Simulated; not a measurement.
# CH2+ (doublet): one geometry, many settings at angle H2–C1–H3 = 84.4°

Aim: run CH2+ (doublet) at one geometry under a spread of methods and options, and see what each costs and gives.

Method: the settings change from run to run; program: unnamed code, Gaussian basis.

8 further runs of the same task are left out: 5 that didn't finish, 3 set aside as unsound or not needed.

## Step 1: The geometry

The geometry derives from a PBE0/def2-TZVP stationary point (not a proven minimum). One angle is set to the value named; bond lengths are kept.

3 atoms, charge 1, spin multiplicity 2.

Atoms are counted from 1 here; the program's logs count them from 0.

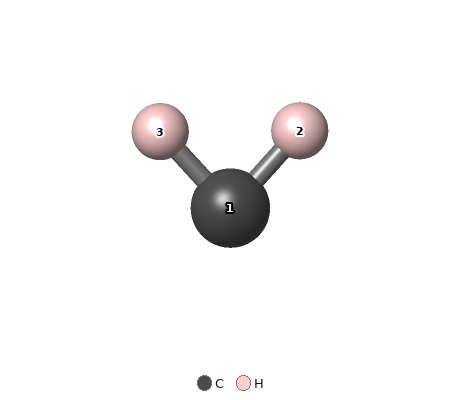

The geometry (carbon dark grey, hydrogen pink); atoms are numbered from 1 in the order of the file.

Coordinates:

```csv
atom,x (Å),y (Å),z (Å)
C1,-0.1164,0.0000,0.0000
H2,0.6937,0.0000,-0.7346
H3,0.6937,0.0000,0.7346
```

## Step 2: HF/6-31G*

The input, in.yaml:

```yaml
crystal:
  periodic: [false, false, false]
  atoms:
    - {symbol: C, position_ang: [-0.116426, 0.000000, 0.000000]}
    - {symbol: H, position_ang: [0.693671, 0.000000, -0.734551]}
    - {symbol: H, position_ang: [0.693671, 0.000000, 0.734551]}
basis:
  gaussian: {orbitals: "6-31G*"}
total_charge: 1
magnetization: {spin_polarized: true, initial_magnetization: 1}
hamiltonian: {xc: hf}
output: {orbitals: {seedname: orbitals}}
```

Launch:

```console
$ dft run in.yaml --threads 1 --pin off --events-out ev --progress --plain --max-ram 2393MiB
```

The program printed:

```text
Functional definition: HF
  name "HF"
  cite "Fock, Z. Phys. 61, 126 (1930) doi:10.1007/BF01340294"
  parent pbe
  exchange = exact_x
  correlation = 0
206 factors; integrals over basis functions are off by at most 6.6e-4 eV
mean field evaluation 1: about -1047.3140 eV, gradient 7.7e0 eV
mean field evaluation 2: about -1047.3149 eV, gradient 7.7e0 eV
mean field evaluation 4: about -1047.7796 eV, gradient 7.5e-1 eV
mean field evaluation 8: about -1047.7915 eV, gradient 4.5e-4 eV
mean field -1047.79151605 eV, -38.5056279961 hartree, gradient 2.4e-5 eV, S^2 0.754044; 0 other end points of the search recorded, 0 dependent functions left out
reference -1047.79151605 eV, -38.5056279961 hartree; 4, 3 occupied and 15, 16 virtual orbitals, 206 factors
Total energy: -1047.79151605 eV, -38.5056279961 hartree
```

Run time: 0.06 s. Hardware: 1 thread of Arm Neoverse V2, shared host.

From the report: ⟨S²⟩ of the determinant 0.754 (pure doublet: 0.75).

## Step 3: CASCI(5,4)/STO-3G

The input, in.yaml:

```yaml
crystal:
  periodic: [false, false, false]
  atoms:
    - {symbol: C, position_ang: [-0.116426, 0.000000, 0.000000]}
    - {symbol: H, position_ang: [0.693671, 0.000000, -0.734551]}
    - {symbol: H, position_ang: [0.693671, 0.000000, 0.734551]}
basis:
  gaussian: {orbitals: STO-3G}
total_charge: 1
magnetization: {spin_polarized: false, initial_magnetization: 1}
correlation: {active_space: {window: {electrons: 5, orbitals: 4}, fixed_orbitals: true}}
```

Same command.

The program printed:

```text
Functional definition: HF
  name "HF"
  cite "Fock, Z. Phys. 61, 126 (1930) doi:10.1007/BF01340294"
  parent pbe
  exchange = exact_x
  correlation = 0
85 factors; integrals over basis functions are off by at most 1.4e-5 eV
mean field evaluation 1: about -1035.0220 eV, gradient 6.9e0 eV
mean field evaluation 2: about -1035.0282 eV, gradient 6.8e0 eV
mean field evaluation 4: about -1035.5294 eV, gradient 3.4e-1 eV
mean field evaluation 8: about -1035.5300 eV, gradient 2.4e-7 eV
mean field -1035.53000096 eV, -38.0550256279 hartree, gradient 2.5e-6 eV, S^2 0.750000; 0 other end points of the search recorded, 0 dependent functions left out
reference -1035.53000096 eV, -38.0550256279 hartree; 4, 3 occupied and 3, 4 virtual orbitals, 85 factors
state -1035.76902251 eV, -38.0638095077 hartree
Total energy: -1035.76902251 eV, -38.0638095077 hartree
```

It took 0.03 s on 1 thread of Arm Neoverse V2, shared host.

From the report: 6 determinants; active occupations 2.00, 1.99, 1.00, 0.02.

## Step 4: CCSD(T) on ROHF/aug-cc-pVDZ

The input, in.yaml:

```yaml
crystal:
  periodic: [false, false, false]
  atoms:
    - {symbol: C, position_ang: [-0.116426, 0.000000, 0.000000]}
    - {symbol: H, position_ang: [0.693671, 0.000000, -0.734551]}
    - {symbol: H, position_ang: [0.693671, 0.000000, 0.734551]}
basis:
  gaussian: {orbitals: aug-cc-pVDZ}
total_charge: 1
magnetization: {spin_polarized: false, initial_magnetization: 1}
hamiltonian: {pseudopotentials: {relativity: scalar}}
correlation: {method: ccsd_t, electrons: valence}
scf: {lower_state_search: light}
```

Launched as before.

The program printed, shortened:

```text
Functional definition: HF
  name "HF"
  cite "Fock, Z. Phys. 61, 126 (1930) doi:10.1007/BF01340294"
  parent pbe
[...]
408 factors; integrals over basis functions are off by at most 8.8e-4 eV
[...]
mean field -1048.31894838 eV, -38.5250107768 hartree, gradient 7.3e-7 eV, S^2 0.750000; 2 other end points of the search recorded, 0 dependent functions left out
determinant -1048.31894838 eV, -38.5250107768 hartree, with singles and doubles -1051.11597174 eV, -38.6277994896 hartree
determinant -1044.90480725 eV, -38.3995434046 hartree, with singles and doubles -1048.12096774 eV, -38.5177351225 hartree
determinant -1044.84594699 eV, -38.3973803299 hartree, with singles and doubles -1048.09013681 eV, -38.5166021067 hartree
1 core orbitals not correlated: weight in the atoms' cores, before any rotation towards them, 1.000 or more for the frozen orbitals, at most 0.000 for the correlated occupied ones
reference -1048.31894838 eV, -38.5250107768 hartree; 3, 2 occupied and 37, 38 virtual orbitals, 408 factors
second order -2.16792586 eV of doubles, -0.03461053 eV of singles
cycle   1  -2.77988118 eV  change   -1.5e-1 eV  update   1.4e-2
[...]
cycle   8  -2.79082394 eV  change    3.4e-6 eV  update   5.1e-6
perturbative correction -0.04507871 eV, -0.0016566119 hartree
Total energy: -1051.15485103 eV, -38.6292282768 hartree
Relativity: scalar
```

Wall time 0.63 s (1 thread of Arm Neoverse V2, shared host).

From the report: correlation -2.8359 eV; T1 0.015; largest double amplitude 0.06.

## Step 5: MRCISD+Q(relaxed)(3,7)/6-31G

The input, in.yaml:

```yaml
crystal:
  periodic: [false, false, false]
  atoms:
    - {symbol: C, position_ang: [-0.116426, 0.000000, 0.000000]}
    - {symbol: H, position_ang: [0.693671, 0.000000, -0.734551]}
    - {symbol: H, position_ang: [0.693671, 0.000000, 0.734551]}
basis:
  gaussian: {orbitals: 6-31G}
total_charge: 1
magnetization: {spin_polarized: false, initial_magnetization: 1}
correlation: {method: fic_mrcisd_q_relaxed, electrons: all, active_space: {window: {electrons: 3, orbitals: 7}, states: [{multiplicity: 2, weights: [0.5, 1, 1]}], root: 1}}
```

Same command.

The program printed, shortened:

```text
Functional definition: HF
  name "HF"
  cite "Fock, Z. Phys. 61, 126 (1930) doi:10.1007/BF01340294"
  parent pbe
[...]
286 factors; integrals over basis functions are off by at most 4.1e-8 eV
[...]
mean field -1047.34913975 eV, -38.4893709672 hartree, gradient 2.6e-6 eV, S^2 0.750000; 0 other end points of the search recorded, 0 dependent functions left out
reference -1047.34913975 eV, -38.4893709672 hartree; 4, 3 occupied and 9, 10 virtual orbitals, 286 factors
state -1047.91606277 eV, -38.5102050038 hartree
state -1044.56239233 eV, -38.3869598885 hartree
state -1044.19922644 eV, -38.3736137879 hartree
contracted CI cycle   1: correlation 0.00000000 eV, 0.0000000000 hartree, residual 9.04e0 eV
contracted CI cycle   2: correlation -1.12867938 eV, -0.0414782021 hartree, residual 2.52e0 eV
contracted CI cycle   3: correlation -1.22523458 eV, -0.0450265402 hartree, residual 9.55e-1 eV
[...]
contracted CI cycle   2: correlation -1.18176379 eV, -0.0434290182 hartree, residual 2.49e0 eV
contracted CI cycle   3: correlation -1.29219562 eV, -0.0474873130 hartree, residual 9.60e-1 eV
contracted CI cycle   4: correlation -1.30809016 eV, -0.0480714267 hartree, residual 3.72e-1 eV
contracted CI cycle   5: correlation -1.31034675 eV, -0.0481543548 hartree, residual 1.52e-1 eV
contracted CI cycle   6: correlation -1.31079499 eV, -0.0481708275 hartree, residual 6.25e-2 eV
contracted CI cycle   7: correlation -1.31085572 eV, -0.0481730591 hartree, residual 1.98e-2 eV
contracted CI cycle   8: correlation -1.31086213 eV, -0.0481732949 hartree, residual 6.31e-3 eV
contracted CI cycle   9: correlation -1.31086279 eV, -0.0481733192 hartree, residual 2.19e-3 eV
contracted CI cycle  10: correlation -1.31086289 eV, -0.0481733226 hartree, residual 9.19e-4 eV
state -1044.19922644 eV, -38.3736137879 hartree; corrected -1045.55461951 eV, -38.4234235648 hartree
Total energy: -1046.34822334 eV, -38.4525879674 hartree
```

Wall time 1.4 s (1 thread of Arm Neoverse V2, shared host).

From the report: 48 determinants; active occupations (of the averaged states) 1.57, 0.96, 0.44, 0.01, 0.01, 0.00, 0.00.

## Step 6: BCCD on UHF/aug-cc-pVDZ

The input, in.yaml:

```yaml
crystal:
  periodic: [false, false, false]
  atoms:
    - {symbol: C, position_ang: [-0.116426, 0.000000, 0.000000]}
    - {symbol: H, position_ang: [0.693671, 0.000000, -0.734551]}
    - {symbol: H, position_ang: [0.693671, 0.000000, 0.734551]}
basis:
  gaussian: {orbitals: aug-cc-pVDZ}
total_charge: 1
magnetization: {spin_polarized: true, initial_magnetization: 1}
hamiltonian: {pseudopotentials: {relativity: none}}
correlation: {method: bccd, electrons: all}
output: {forces: true}
```

The command is unchanged.

The program printed, shortened:

```text
Functional definition: HF
  name "HF"
  cite "Fock, Z. Phys. 61, 126 (1930) doi:10.1007/BF01340294"
  parent pbe
[...]
408 factors; integrals over basis functions are off by at most 8.8e-4 eV
[...]
mean field -1047.99023262 eV, -38.5129306954 hartree, gradient 1.4e-6 eV, S^2 0.755219; 4 other end points of the search recorded, 0 dependent functions left out
determinant -1047.99023262 eV, -38.5129306954 hartree, with singles and doubles -1050.78782431 eV, -38.6157402937 hartree
determinant -1044.86699400 eV, -38.3981537934 hartree, with singles and doubles -1047.52496131 eV, -38.4958322903 hartree
determinant -1044.67786919 eV, -38.3912035847 hartree, with singles and doubles -1047.74928749 eV, -38.5040761253 hartree
determinant -1044.64262074 eV, -38.3899082279 hartree, with singles and doubles -1047.78433411 eV, -38.5053640649 hartree
reference -1047.99023262 eV, -38.5129306954 hartree; 4, 3 occupied and 37, 38 virtual orbitals, 408 factors
second order -2.20628693 eV of doubles, -0.00000000 eV of singles
cycle   1  -2.78014917 eV  change   -1.6e-1 eV  update   1.3e-2
[...]
cycle   9  -2.78800499 eV  change    6.5e-9 eV  update   5.8e-7
[...]
Total energy: -1050.77823761 eV, -38.6153879891 hartree
Atom 0 at    -0.116426     0.000000     0.000000 Å, force     2.541556    -0.000000     0.000000 eV/Å
Atom 1 at     0.693671     0.000000    -0.734551 Å, force    -1.270778     0.000000    -3.460080 eV/Å
Atom 2 at     0.693671     0.000000     0.734551 Å, force    -1.270778     0.000000     3.460080 eV/Å
Dipole moment:     0.150106    -0.000000    -0.000000 e Å
```

Run time: 1.9 s. Hardware: 1 thread of Arm Neoverse V2, shared host.

From the report: ⟨S²⟩ of the determinant 0.755 (pure doublet: 0.75); correlation -2.7880 eV; largest double amplitude 0.06.

## Step 7: CCSDT(Q)/B on ROHF/def2-SVPD

The input, in.yaml:

```yaml
crystal:
  periodic: [false, false, false]
  atoms:
    - {symbol: C, position_ang: [-0.116426, 0.000000, 0.000000]}
    - {symbol: H, position_ang: [0.693671, 0.000000, -0.734551]}
    - {symbol: H, position_ang: [0.693671, 0.000000, 0.734551]}
basis:
  gaussian: {orbitals: def2-SVPD}
total_charge: 1
magnetization: {spin_polarized: false, initial_magnetization: 1}
correlation: {method: ccsdt_q_b, electrons: outside_noble_gas, diis_vectors: 1}
accuracy: high
scf: {lower_state_search: light}
output: {forces: true}
```

The command is unchanged.

The program printed, shortened:

```text
Functional definition: HF
  name "HF"
  cite "Fock, Z. Phys. 61, 126 (1930) doi:10.1007/BF01340294"
  parent pbe
[...]
693 factors; integrals over basis functions are off by at most 3.1e-9 eV
[...]
mean field -1046.99490558 eV, -38.4763531015 hartree, gradient 5.0e-8 eV, S^2 0.750000; 1 other end points of the search recorded, 0 dependent functions left out
determinant -1046.99490558 eV, -38.4763531015 hartree, with singles and doubles -1049.82046388 eV, -38.5801904536 hartree
determinant -1043.58382630 eV, -38.3509982498 hartree, with singles and doubles -1046.85884839 eV, -38.4713530919 hartree
1 core orbitals not correlated: weight in the atoms' cores, before any rotation towards them, 1.000 or more for the frozen orbitals, at most 0.000 for the correlated occupied ones
reference -1046.99490558 eV, -38.4763531015 hartree; 3, 2 occupied and 32, 33 virtual orbitals, 693 factors
second order -2.20912313 eV of doubles, -0.03346462 eV of singles
cycle   1  -2.65432591 eV  change   -4.1e-1 eV  update   4.3e-2
[...]
cycle  27  -2.87601259 eV  change   2.8e-10 eV  update  3.7e-10
perturbative correction -0.00095321 eV, -0.0000350297 hartree
[...]
Total energy: -1049.87187138 eV, -38.5820796444 hartree
Atom 0 at    -0.116426     0.000000     0.000000 Å, force     2.605251    -0.000000     0.000000 eV/Å
Atom 1 at     0.693671     0.000000    -0.734551 Å, force    -1.302626     0.000000    -3.335584 eV/Å
Atom 2 at     0.693671     0.000000     0.734551 Å, force    -1.302626    -0.000000     3.335584 eV/Å
Dipole moment:     0.145757     0.000000     0.000000 e Å
```

Wall time 32 s (1 thread of Arm Neoverse V2, shared host); peak memory 0.86 GiB.

From the report: correlation -2.8770 eV; T1 0.014; largest double amplitude 0.06.

## Step 8: All runs side by side

| level | correlated | functions | energy (eV) | time |
| --- | --- | --- | --- | --- |
| HF/6-31G* |  | 19 | -1047.7915 | 0.06 s |
| CASCI(5,4)/STO-3G |  | 7 | -1035.7690 | 0.03 s |
| CCSD(T) on ROHF/aug-cc-pVDZ (relativity set) | valence | 41 | -1051.1549 | 0.63 s |
| MRCISD+Q(relaxed)(3,7)/6-31G (excited root 1 of an average) | all | 13 | -1046.3482 | 1.4 s |
| BCCD on UHF/aug-cc-pVDZ | all | 41 | -1050.7782 | 1.9 s |
| CCSDT(Q)/B on ROHF/def2-SVPD | outside noble gas | 36 | -1049.8719 | 32 s |

## Step 9: Summary of results

| quantity | value |
| --- | --- |
| runs | 6 |
| quickest | CASCI(5,4)/STO-3G, 0.03 s |
| slowest | CCSDT(Q)/B on ROHF/def2-SVPD, 32 s |

**Reading.** Total energies in different bases, with other cores or another treatment of relativity can't be set against each other. CCSDT(Q)/B on ROHF/def2-SVPD took 1068 times as long as CASCI(5,4)/STO-3G; the jobs differ in more than the method.
